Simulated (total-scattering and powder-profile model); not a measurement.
# Pair distribution function of NaCoO₂

NaCoO₂ in the trigonal space group R3̄m, a = 2.881 Å and c = 15.440 Å (computed by DFT). The reduced pair distribution function G(r) below was computed from this structure for X-rays, with data up to Q = 20 Å⁻¹.

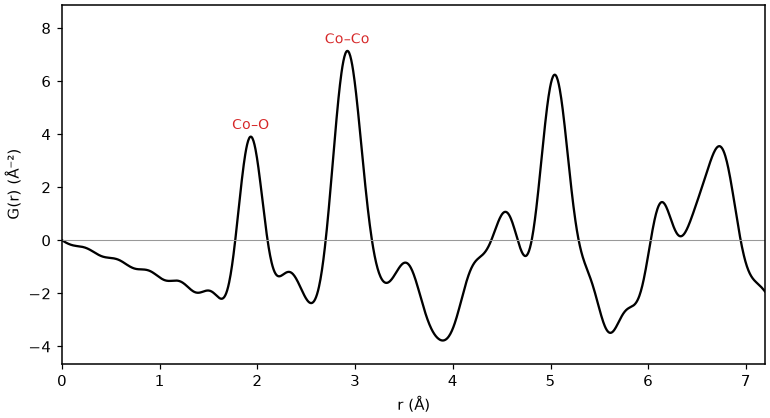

The first peak, at 1.93 Å, comes from Co–O pairs: in the structure Co has six O neighbours at 1.93 Å. Next come Na–O pairs at 2.30 Å. With X-rays a pair counts by the product of its electrons: Co–Co weighs 11 times as much as O–O. Below the first distance there are no pairs, so G(r) falls along −4πρ₀r, here with ρ₀ = 0.108 atoms/Å³; the ripples on that line and between the peaks come from the cut at Q = 20 Å⁻¹.
